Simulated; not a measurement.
**AlN (F-43m): V_Al-Bi_N, q = +1**

Aim: the structure, spin and electronic states of V_Al-Bi_N in AlN (F-43m) with charge +1. The model is a cell of 54 host atoms with 1 site emptied and Bi put on another atom's site.

Main program and level: unnamed code; plane-wave PAW DFT, r2SCAN; relaxation and single points of a defect supercell at fixed charge in a uniform background.

## 1. The structure

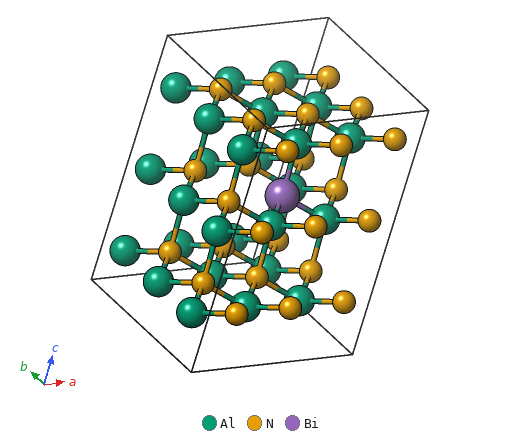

The starting structure, seen from a free direction (aluminium teal, nitrogen orange, bismuth purple).

The cell holds 53 atoms: 26 Al, 26 N and 1 Bi. Cell: a = 9.269 Å, b = 9.269 Å, c = 9.269 Å, α = 60.0°, β = 60.0°, γ = 60.0°. It derives from AlN (space group F-43m). Nearest the centre at fractional (0.375, 0.542, 0.708): Bi30 at 0.95 Å, Al29 at 2.38 Å, N34 at 2.38 Å, Al46 at 2.38 Å, Al25 at 2.38 Å, N18 at 2.38 Å, N35 at 2.38 Å, N28 at 3.23 Å. The cell carries charge +1.

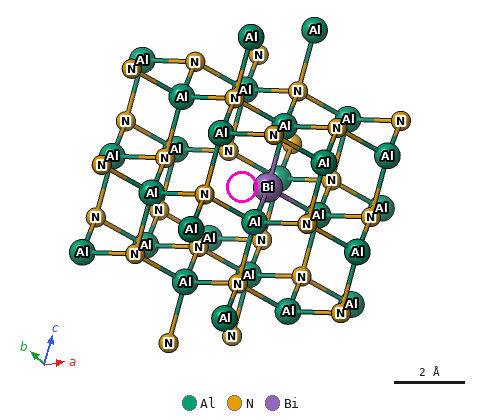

The atoms within 5 Å of the centre. A ring marks the centre wherever it is empty.

Structure file:

```xyz
53
Lattice="0.0000 6.5542 6.5542 6.5542 0.0000 6.5542 6.5542 6.5542 0.0000" Properties=species:S:1:pos:R:3 pbc="T T T"
Al    0.0000    0.0000    0.0000
N     1.0924    1.0924    1.0924
Al    2.1847    2.1847    0.0000
N     3.2771    3.2771    1.0924
Al    4.3695    4.3695    0.0000
N     5.4618    5.4618    1.0924
Al    2.1847    0.0000    2.1847
N     3.2771    1.0924    3.2771
Al    4.3695    2.1847    2.1847
N     5.4618    3.2771    3.2771
Al    6.5542    4.3695    2.1847
N     7.6466    5.4618    3.2771
Al    4.3695    0.0000    4.3695
N     5.4618    1.0924    5.4618
Al    6.5542    2.1847    4.3695
N     7.6466    3.2771    5.4618
Al    8.7389    4.3695    4.3695
N     9.8313    5.4618    5.4618
Al    0.0000    2.1847    2.1847
N     1.0924    3.2771    3.2771
Al    2.1847    4.3695    2.1847
N     3.2771    5.4618    3.2771
Al    4.3695    6.5542    2.1847
N     5.4618    7.6466    3.2771
Al    2.1847    2.1847    4.3695
N     3.2771    3.2771    5.4618
Al    4.3695    4.3695    4.3695
N     5.4618    5.4618    5.4618
Al    6.5542    6.5542    4.3695
Bi    7.6466    7.6466    5.4618
Al    4.3695    2.1847    6.5542
N     5.4618    3.2771    7.6466
Al    6.5542    4.3695    6.5542
N     7.6466    5.4618    7.6466
N     9.8313    7.6466    7.6466
Al    0.0000    4.3695    4.3695
N     1.0924    5.4618    5.4618
Al    2.1847    6.5542    4.3695
N     3.2771    7.6466    5.4618
Al    4.3695    8.7389    4.3695
N     5.4618    9.8313    5.4618
Al    2.1847    4.3695    6.5542
N     3.2771    5.4618    7.6466
Al    4.3695    6.5542    6.5542
N     5.4618    7.6466    7.6466
Al    6.5542    8.7389    6.5542
N     7.6466    9.8313    7.6466
Al    4.3695    4.3695    8.7389
N     5.4618    5.4618    9.8313
Al    6.5542    6.5542    8.7389
N     7.6466    7.6466    9.8313
Al    8.7389    8.7389    8.7389
N     9.8313    9.8313    9.8313
```

The host's dielectric constants go in as inputs: 4.64 for the electrons alone, 8.51 with the ions, computed on the host (DFPT, PBEsol, on the r2SCAN cell), and a cell off the functional's own equilibrium shifts the ionic part.

The cell's shortest repeat is 9.3 Å.

Spin is on, and the cell's moment is fixed at 2 μB.

## 2. Geometry, r2SCAN

Random displacements of about 0.05 Å break the site symmetry at the start, so that the relaxation can reach a distorted minimum if there is one. Forces are taken at one point at (¼, ¼, ¼). The cell holds 1 electron fewer than the neutral one, with a uniform background that keeps it neutral on the whole. The moment is locked at 2 μB to get this spin state; other moments, where tried, are runs of their own.

qp1_M2.relax/input.yaml

```yaml
crystal:
  lattice:
    - [0.0, 2.18472995, 2.18472995]
    - [2.18472995, 0.0, 2.18472995]
    - [2.18472995, 2.18472995, 0.0]
  atoms:
    - { symbol: Al, position: [0.0, 0.0, 0.0] }
    - { symbol: "N", position: [0.25, 0.25, 0.25] }
  supercell: [3, 3, 3]
  defects: [{ vacancy: 34 }, { substitution: { at: 29, symbol: Bi } }]
total_charge: 1
basis:
  ecutwfc: 500
  xc_grid: 2
hamiltonian:
  xc: r2scan
  pseudopotentials: { kind: paw, paw: { folder: soft_1 } }
kpoints:
  mp_grid: { grid: [1, 1, 1], shift: [0.25, 0.25, 0.25] }
magnetization:
  spin_polarized: true
  initial_magnetization: 2
  spin_locking: { lock_magnetization: hard }
scf:
  occupations: { method: fixed }
  max_iter: 80
output:
  forces: true
  charged_corrections:
    epsilon: 4.64
    static_epsilon: 8.51
    defect_position: [0.375, 0.541667, 0.708333]
relax:
  f_tol: 0.02
  max_steps: 80
  random_displacement: { amplitude: 0.05, seed: 6376 }
checkpoint:
  write: "../qp1_M2.relax.run"
  compress: false
  write_wavefunctions: true
  write_every: 100000
```

On the command line:

```sh
$ dft run input.yaml --threads 4 --pin off --max-ram 7536MiB --backend cpu --events-out ev --progress --plain --runs-dir out
```

Numbers of over 12 decimals in the logs are rounded to 6 here.

Output:

```text
[... repeated set-up lines and file paths are left out, and long positions are rounded to six places ...]
Warning: This run holds its total moment fixed (magnetization.spin_locking.lock_magnetization: hard) and mixes its density by anderson or broyden (scf.mixing.algorithm, typed or taken by auto). [...]
Engine: dft, aarch64-unknown-linux-gnu
Pseudopotentials: kind: paw
Pseudopotential: Al, paw, valence charge 3, recommended cutoff 500 eV (meta_gga), soft_1/Al.paw
Pseudopotential: N, paw, valence charge 5, recommended cutoff 500 eV (meta_gga), soft_1/N.paw
Pseudopotential: Bi, paw, valence charge 15, recommended cutoff 500 eV (meta_gga), soft_1/Bi.paw
Functional definition: r2SCAN
  parameter k0 = 0.174
  parameter k1 = 0.065
  parameter a1 = 4.9479
  exchange = r2scan_x(k0 = k0, k1 = k1, a1 = a1)
  correlation = r2scan_c
Crystal: 53 atoms, lattice volume = 563.102 Å³
Basis set: ecut = 500 eV, 14331 PW (Γ), exchange–correlation on 144×144×144 points (8 copies of the dense FFT grid, shifted against one another)
Bands: 165, of which v1, the nominal top of the filled ones, is band 111 counted from 1 (110 counted from 0)
Symmetry: 1 space group operations
k-points: 1
Non-local potential: Al, projectors of the file, l = 0: 2, l = 1: 2, l = 2: 1
Non-local potential: N, projectors of the file, l = 0: 2, l = 1: 2, l = 2: 1
Non-local potential: Bi, projectors of the file, l = 0: 2, l = 1: 2, l = 2: 2, l = 3: 1
PAW form: soft (Blöchl's): semilocal exchange-correlation on the pseudo side does not see the compensation charge
PAW frozen core: Al, regenerated for the run's functional (the file was generated under x = pbe(κ = 0.804, μ = 0.219515), c = pbe(β = 0.066725))
PAW frozen core: N, regenerated for the run's functional (the file was generated under x = pbe(κ = 0.804, μ = 0.219515), c = pbe(β = 0.066725))
PAW frozen core: Bi, regenerated for the run's functional (the file was generated under x = pbe(κ = 0.804, μ = 0.219515), c = pbe(β = 0.066725))
PAW one-centre angular grid: Al, 302 points (default); XC on 160 Gauss nodes
PAW one-centre angular grid: N, 302 points (default); XC on 160 Gauss nodes
PAW one-centre angular grid: Bi, 590 points (default); XC on 160 Gauss nodes
Initial density: superposition of atomic densities (chi_scale 0.1, normalization cell, long waves kept (reshape's long-wave potential 0.23 eV rms))
Starting moments: Σ|m| = 2 μB on 53 of 53 sites
Initial wavefunctions: pseudopotential atomic-orbital guess
Functional: x = r2scan, c = r2scan; τ floored in thin density (d = 2e-4 eV/Å³)
SCF iter   1: F=—  HF=-36559.114542 eV  |F-HF|=—  |Δ(HF+E_count)|=         —  Δρ=6.93e-2 (↑6.78e-2 ↓6.93e-2)  dr2=1.26e2  dr2_τ=3.55e0  dr2_m=6.81e-1  M=2.000 μB ∫|m|=2.022 μB  β_m=1.20  ethr=3.10e-3  ⟨swp⟩=5.0  Hψ=1084  notcnv=0  defer=102
preconditioner: auto → Resta (q_TF=auto, 2.336 Å⁻¹)  ε∞=3.3  [insulator: Δε(μ)=0.829 eV  Ē_g=14.908 eV  n_scr=112 (ndim 8)  ℏωp=22.8 eV  f_vac=0.000  ε∞_Penn≈3.3]
spin=Collinear: Resta preconditioning applied to the charge; magnetization (m = ρ↑ − ρ↓) channel mixes plain (no charge-response kernel on spin).
SCF iter   2: F=—  HF=-36535.158697 eV  |F-HF|=—  |Δ(HF+E_count)|=    2.40e1  Δρ=3.59e-2 (↑3.56e-2 ↓3.59e-2)  dr2=3.55e1  dr2_τ=2.85e-1  dr2_m=3.51e-2  M=2.000 μB ∫|m|=2.409 μB  β_m=1.20  ethr=3.10e-3  ⟨swp⟩=3.0  Hψ=573  notcnv=0  defer=101  κ⁻¹=1.0e0(r=1)
SCF iter   3: F=—  HF=-36531.090732 eV  |F-HF|=—  |Δ(HF+E_count)|=    4.07e0  Δρ=1.83e-2 (↑1.83e-2 ↓1.78e-2)  dr2=4.95e0  dr2_τ=5.37e-2  dr2_m=1.32e-2  M=2.000 μB ∫|m|=2.701 μB  β_m=1.20  ethr=3.10e-3  ⟨swp⟩=3.0  Hψ=520  notcnv=0  defer=101  κ⁻¹=7.0e-2(r=2)
SCF iter   4: F=—  HF=-36531.584561 eV  |F-HF|=—  |Δ(HF+E_count)|=   4.94e-1  Δρ=1.17e-2 (↑1.16e-2 ↓1.17e-2)  dr2=1.62e0  dr2_τ=2.22e-2  dr2_m=3.78e-3  M=2.000 μB ∫|m|=2.632 μB  β_m=1.20  ethr=2.23e-3  ⟨swp⟩=2.0  Hψ=352  notcnv=0  defer=102  κ⁻¹=8.8e-3(r=3)
SCF iter   5: F=—  HF=-36531.740641 eV  |F-HF|=—  |Δ(HF+E_count)|=   1.56e-1  Δρ=3.09e-3 (↑3.05e-3 ↓3.09e-3)  dr2=1.49e-1  dr2_τ=2.15e-3  dr2_m=1.45e-3  M=2.000 μB ∫|m|=2.521 μB  β_m=1.20  ethr=7.32e-4  ⟨swp⟩=2.5  Hψ=433  notcnv=0  defer=101  κ⁻¹=9.0e-4(r=4)
SCF iter   6: F=—  HF=-36531.760910 eV  |F-HF|=—  |Δ(HF+E_count)|=   2.03e-2  Δρ=1.44e-3 (↑1.44e-3 ↓1.41e-3)  dr2=2.71e-2  dr2_τ=4.81e-4  dr2_m=1.43e-3  M=2.000 μB ∫|m|=2.533 μB  β_m=1.20  ethr=6.72e-5  ⟨swp⟩=2.5  Hψ=318  notcnv=0  defer=104  κ⁻¹=4.2e-4(r=5)
SCF iter   7: F=—  HF=-36531.768451 eV  |F-HF|=—  |Δ(HF+E_count)|=   7.54e-3  Δρ=7.34e-4 (↑7.10e-4 ↓7.34e-4)  dr2=7.09e-3  dr2_τ=1.28e-4  dr2_m=1.23e-4  M=2.000 μB ∫|m|=2.541 μB  β_m=1.20  ethr=1.22e-5  ⟨swp⟩=2.0  Hψ=421  notcnv=0  defer=104  κ⁻¹=1.2e-4(r=6)
SCF iter   8: F=—  HF=-36531.770078 eV  |F-HF|=—  |Δ(HF+E_count)|=   1.63e-3  Δρ=3.77e-4 (↑3.28e-4 ↓3.77e-4)  dr2=1.60e-3  dr2_τ=2.70e-5  dr2_m=3.52e-5  M=2.000 μB ∫|m|=2.546 μB  β_m=1.20  ethr=3.19e-6  ⟨swp⟩=2.0  Hψ=520  notcnv=0  defer=104  κ⁻¹=1.1e-5(r=7)
SCF iter   9: F=—  HF=-36531.770391 eV  |F-HF|=—  |Δ(HF+E_count)|=   3.13e-4  Δρ=1.97e-4 (↑1.87e-4 ↓1.97e-4)  dr2=4.83e-4  dr2_τ=6.08e-6  dr2_m=4.87e-6  M=2.000 μB ∫|m|=2.545 μB  β_m=1.20  ethr=7.21e-7  ⟨swp⟩=2.0  Hψ=395  notcnv=0  defer=104  κ⁻¹=3.7e-6(r=8)
SCF iter  10: F=—  HF=-36531.770569 eV  |F-HF|=—  |Δ(HF+E_count)|=   1.78e-4  Δρ=8.30e-5 (↑4.96e-5 ↓8.30e-5)  dr2=1.22e-4  dr2_τ=1.38e-6  dr2_m=6.17e-6  M=2.000 μB ∫|m|=2.543 μB  β_m=1.20  ethr=2.18e-7  ⟨swp⟩=2.0  Hψ=434  notcnv=0  defer=104  κ⁻¹=1.2e-6(r=8)
SCF iter  11: F=—  HF=-36531.770568 eV  |F-HF|=—  |Δ(HF+E_count)|=   6.46e-7  Δρ=3.40e-5 (↑2.62e-5 ↓3.40e-5)  dr2=1.39e-5  dr2_τ=2.06e-7  dr2_m=4.88e-7  M=2.000 μB ∫|m|=2.542 μB  β_m=1.20  ethr=5.49e-8  ⟨swp⟩=2.0  Hψ=508  notcnv=0  defer=104  κ⁻¹=2.4e-6(r=8)
SCF iter  12: F=-36531.770567 eV  HF=-36531.770567 eV  |F-HF|=7.91e-7  |Δ(HF+E_count)|=   9.20e-7  Δρ=1.40e-5 (↑1.40e-5 ↓1.37e-5)  dr2=2.92e-6  dr2_τ=5.77e-8  dr2_m=5.42e-8  M=2.000 μB ∫|m|=2.542 μB  ethr=4.50e-9  ⟨swp⟩=4.0  Hψ=824  notcnv=0
SCF 1 converged in 12 iterations: F = -36531.770567 eV  dr2 = 2.92e-6
  greatest PAW one-centre occupation: 0.988 electrons in one spin orbital (limit 2), on the Bi atom at site 29 (counted from 0), in its partial waves of l = 2
relax step   1: F+E_penalty+E_count = -36531.77056667 eV  Δ(F+E_penalty+E_count) = +0.000e0 eV  max|allowed force component| = 1.651e1 eV/Å  Δτ_max = 0.0000 Å  (12 SCF iters, dr2 threshold 1.00e-5 eV, accepted)
[... the SCF cycles and remarks between the steps are left out from here to the last step ...]
[...]
SCF iter   1: F=—  HF=-36552.274286 eV  |F-HF|=—  |Δ(HF+E_count)|=         —  Δρ=9.93e-5 (↑9.61e-5 ↓9.93e-5)  dr2=1.78e-4  dr2_τ=1.82e-4  dr2_m=5.38e-6  M=2.000 μB ∫|m|=2.220 μB  β_m=1.20  ethr=8.39e-7  ⟨swp⟩=5.0  Hψ=662  notcnv=0  defer=104
SCF iter   2: F=—  HF=-36552.274661 eV  |F-HF|=—  |Δ(HF+E_count)|=   3.75e-4  Δρ=6.33e-5 (↑6.15e-5 ↓6.33e-5)  dr2=7.24e-5  dr2_τ=3.59e-7  dr2_m=4.37e-7  M=2.000 μB ∫|m|=2.220 μB  β_m=1.20  ethr=8.00e-8  ⟨swp⟩=2.0  Hψ=570  notcnv=0  defer=101  κ⁻¹=1.0e0(r=1)
SCF iter   3: F=—  HF=-36552.274419 eV  |F-HF|=—  |Δ(HF+E_count)|=   2.42e-4  Δρ=3.82e-5 (↑3.79e-5 ↓3.82e-5)  dr2=2.67e-5  dr2_τ=1.41e-7  dr2_m=2.75e-8  M=2.000 μB ∫|m|=2.220 μB  β_m=1.20  ethr=3.26e-8  ⟨swp⟩=2.0  Hψ=419  notcnv=0  defer=97  κ⁻¹=5.8e-2(r=2)
SCF iter   4: F=—  HF=-36552.274417 eV  |F-HF|=—  |Δ(HF+E_count)|=   1.67e-6  Δρ=1.41e-5 (↑1.39e-5 ↓1.41e-5)  dr2=3.83e-6  dr2_τ=2.73e-8  dr2_m=2.39e-8  M=2.000 μB ∫|m|=2.220 μB  β_m=1.20  ethr=1.20e-8  ⟨swp⟩=2.0  Hψ=453  notcnv=0  defer=97  κ⁻¹=4.9e-3(r=3)
SCF iter   5: F=—  HF=-36552.274418 eV  |F-HF|=—  |Δ(HF+E_count)|=   7.62e-7  Δρ=5.73e-6 (↑5.67e-6 ↓5.73e-6)  dr2=5.50e-7  dr2_τ=3.56e-9  dr2_m=1.05e-8  M=2.000 μB ∫|m|=2.220 μB  β_m=1.20  ethr=1.73e-9  ⟨swp⟩=2.0  Hψ=391  notcnv=0  defer=97  κ⁻¹=1.3e-3(r=4)
SCF iter   6: F=—  HF=-36552.274418 eV  |F-HF|=—  |Δ(HF+E_count)|=   1.60e-7  Δρ=3.25e-6 (↑3.06e-6 ↓3.25e-6)  dr2=1.64e-7  dr2_τ=1.12e-9  dr2_m=1.25e-9  M=2.000 μB ∫|m|=2.220 μB  β_m=1.20  ethr=2.48e-10  ⟨swp⟩=2.0  Hψ=453  notcnv=0  defer=97  κ⁻¹=3.5e-4(r=5)
SCF iter   7: F=-36552.274418 eV  HF=-36552.274418 eV  |F-HF|=1.01e-8  |Δ(HF+E_count)|=   3.61e-8  Δρ=1.19e-6 (↑1.16e-6 ↓1.19e-6)  dr2=2.12e-8  dr2_τ=1.92e-10  dr2_m=4.42e-10  M=2.000 μB ∫|m|=2.220 μB  ethr=4.50e-11  ⟨swp⟩=4.0  Hψ=864  notcnv=0
SCF 38 converged in 7 iterations: F = -36552.274418 eV  dr2 = 2.12e-8
relax step  38: F+E_penalty+E_count = -36552.27441803 eV  Δ(F+E_penalty+E_count) = -2.061e-4 eV  max|allowed force component| = 1.127e-2 eV/Å  Δτ_max = 0.0024 Å  (7 SCF iters, accepted)
NSCF: frozen V_eff on 1 k-points
the band table was solved once a step of the walk had ended and its energy, with any forces and stress, was formed, with the checks that follow a solve (1903 applications of the Hamiltonian). They found nothing against the state; [...]
iter 1 solved again at ethr=9.59e-12 eV; its pass at ethr=3.10e-3 eV (dr2=2.13e-8 eV) is discarded
SCF iter   1: F=—  HF=-36552.274418 eV  |F-HF|=—  |Δ(HF+E_count)|=         —  Δρ=1.19e-6 (↑1.16e-6 ↓1.19e-6)  dr2=2.12e-8  dr2_τ=1.92e-10  dr2_m=4.42e-10  M=2.000 μB ∫|m|=2.220 μB  β_m=1.20  ethr=9.59e-12  ⟨swp⟩=1.0  Hψ=918  notcnv=0
SCF iter   2: F=-36552.274418 eV  HF=-36552.274418 eV  |F-HF|=6.37e-9  |Δ(HF+E_count)|=   7.26e-9  Δρ=8.49e-7 (↑8.41e-7 ↓8.49e-7)  dr2=1.17e-8  dr2_τ=8.43e-11  dr2_m=4.53e-11  M=2.000 μB ∫|m|=2.220 μB  ethr=9.56e-12  ⟨swp⟩=3.0  Hψ=684  notcnv=0
SCF 39 converged in 2 iterations: F = -36552.274418 eV  dr2 = 1.17e-8
NSCF: frozen V_eff on 1 k-points
the band table was solved once a step of the walk had ended and its energy, with any forces and stress, was formed, with the checks that follow a solve (1284 applications of the Hamiltonian). They found nothing against the state; [...]
SCF converged after 2 iterations
Stability not checked: this state was not tested for a lower state beside it, because the mixer in use, unlike msr1, does not test its closes by its own steps (another_mixer; see scf.mixing.algorithm and scf.lower_state_search)
Magnetization: 2.0000 μB (112.0000 up, 110.0000 down)
Absolute magnetization: 2.2293 μB (∫|ρ↑−ρ↓|, with the PAW one-centre terms)
Spin contamination: 0.0148 ħ² per cell (⟨S²⟩ above its minimum at these occupations)
Per-site moments (μB) at R_I (Å): [(7.788032148061481e-5, 0.780083), (0.000788466, 0.776435), (0.000448062, 0.779134), [... 50 left out ...]
Free energy (F): -36552.274418 eV
Harris-Foulkes:  -36552.274418 eV  (|F-HF|=6.37e-9)
Internal energy: -36552.274418 eV  (E = F + TS)
E sigma→0 (E₀):  -36552.274418 eV
Fermi energy:    9.850208 (↑ 9.850208, ↓ 7.052590) eV
--- Per-component energies (eV) ---
  E_band       = 242.385211
  E_kinetic    = 4360.125391
  E_local      = -6978.145372  (includes V_loc(G=0)·N_el)
  E_nonlocal   = 1544.326041
  E_hartree    = 2642.936351
  E_xc         = -2637.201111
  E_vxc        = -3195.794707  (∫ρ·V_xc dr)
  E_paw        = -26420.079740  (= ΣΔE_a)
  E_vpaw       = -945.897155  (= ΣTr[D̂ρ^β])
  E_aug_tail   = -0.000020  (compensation charges beyond the density's cutoff)
  E_vtau       = 171.898294  (kinetic-family band-sum trace: ∫τ·v_τ [+ j·A + Jᵃ·Aᵃ] dr)
  E_ewald      = -9062.779825
  E_core_change = -1.456134  (= ΣΔE_core)
  E_smearing   = -0.000000  (= −TS)
  E_closure    = 0.000000  (closes the sum)
  E_deformation_potential = 17.474704  (in the stress; not in F)
  Σ components = -36552.274418   (vs F -36552.274418, Δ=0.00e0)
--- Forces (eV/Å), atoms counted from 1 ---
  atom   1  Al     0.00179291    -0.00154256    -0.00003198
  atom   2  N      0.00067898    -0.00150482     0.00047414
  [... 10 atoms left out ...]
  atom  13  Al     0.00329590    -0.00198641    -0.00141259
  [... 4 atoms left out ...]
  atom  18  N      0.00732436    -0.01191349    -0.00527533
  [... 6 atoms left out ...]
  atom  25  Al     0.00571110     0.00013929    -0.00140601
  [... 3 atoms left out ...]
  atom  29  Al    -0.00126595     0.00333641     0.00603114
  atom  30  Bi     0.00003496     0.00189175    -0.00482461
  atom  31  Al    -0.00025865     0.00143146    -0.00045503
  [... 2 atoms left out ...]
  atom  34  N      0.00536720     0.01042465    -0.00461910
  atom  35  N     -0.00380722    -0.00266399     0.00310500
  [... 10 atoms left out ...]
  atom  46  Al    -0.00332524    -0.00727842    -0.00127870
  [... 5 atoms left out ...]
  atom  52  Al    -0.00174395     0.00060509    -0.00001012
  [... 1 atom left out ...]
  max |Σ_I F_I| component: 3.44e-2 eV/Å
--- Charged-cell corrections in eV (Makov–Payne, q = +1.000 e, ε = 8.510) ---
  F (periodic)     = -36552.274418  (uncorrected; the corrections below are reported, never added to it)
  E_corr1          = +0.295917  (monopole, q²α_M/2εL)
  F Makov-Payne    = -36551.978501  (F + E_corr1; no measured alignment; for a localised charge, not one spread in a band: unchecked)
  no potential alignment in this run, which stands beside a crystal: run the host's input off dft write-host-input, and read the two finished runs by dft place-levels (neither reads a slab, a wire or a sheet, whose cell leaves a vacuum)
--- Band table (eV) ---
  k-point 0 ↑: bands = ["-14.9088", "-14.8198", "-14.7303", "-14.7186", [... 157 left out ...] "18.5955", "18.7441", "18.7745", "18.9415"]
  k-point 0 ↓: bands = ["-14.8306", "-14.7199", "-14.6157", "-14.6078", [... 157 left out ...] "18.6584", "18.8062", "18.8178", "19.0092"]
--- Relaxed structure (38 steps of the walk, 30 accepted, 0 SCFs on fresh bases) ---
  F+E_penalty+E_count = -36552.27441803 eV   max|allowed force component| = 1.127e-2 eV/Å
  atoms:
    - { symbol: Al, position: [0.001338, -0.004523, 0.001614] }
    - { symbol: N, position: [0.084984, 0.078996, 0.084862] }
    [... 10 atoms left out ...]
    - { symbol: Al, position: [-0.002955, 0.662998, 0.007692] }
    [... 4 atoms left out ...]
    - { symbol: N, position: [0.060496, 0.751645, 0.762534] }
    [... 6 atoms left out ...]
    - { symbol: Al, position: [0.334509, 0.319179, 0.019104] }
    [... 3 atoms left out ...]
    - { symbol: Al, position: [0.324806, 0.326903, 0.658443] }
    - { symbol: Bi, position: [0.347500, 0.612368, 0.678904] }
    - { symbol: Al, position: [0.334518, 0.665160, 0.003857] }
    [... 2 atoms left out ...]
    - { symbol: N, position: [0.429617, 0.752238, 0.391959] }
    - { symbol: N, position: [0.425695, 0.757805, 0.759214] }
    [... 10 atoms left out ...]
    - { symbol: Al, position: [0.686349, 0.319284, 0.667800] }
    [... 5 atoms left out ...]
    - { symbol: Al, position: [0.670561, 0.665198, 0.667916] }
    [... 1 atom left out ...]
```

Elapsed: 11 min, on 4 threads of Arm Neoverse V1, shared host; peak memory 1.9 GiB.

(Part 1 of 2 ends here.)

[Logs are printed without paths, hosts, clocks, repeated set-up lines and the standing remarks that a program may print on its own settings, such as how far it seeks lower states.]

[Hosts, paths, dates, database ids (printed as entryN), source tags and the programs' standing remarks are cut or masked in the printed files.]

[A defect's name tells the site on which it was built; relaxed atoms can leave that site.]

[For some hosts the program warned that the k-mesh of the response run may be too coarse for force constants and the static dielectric constant; such warnings are not shown here.]
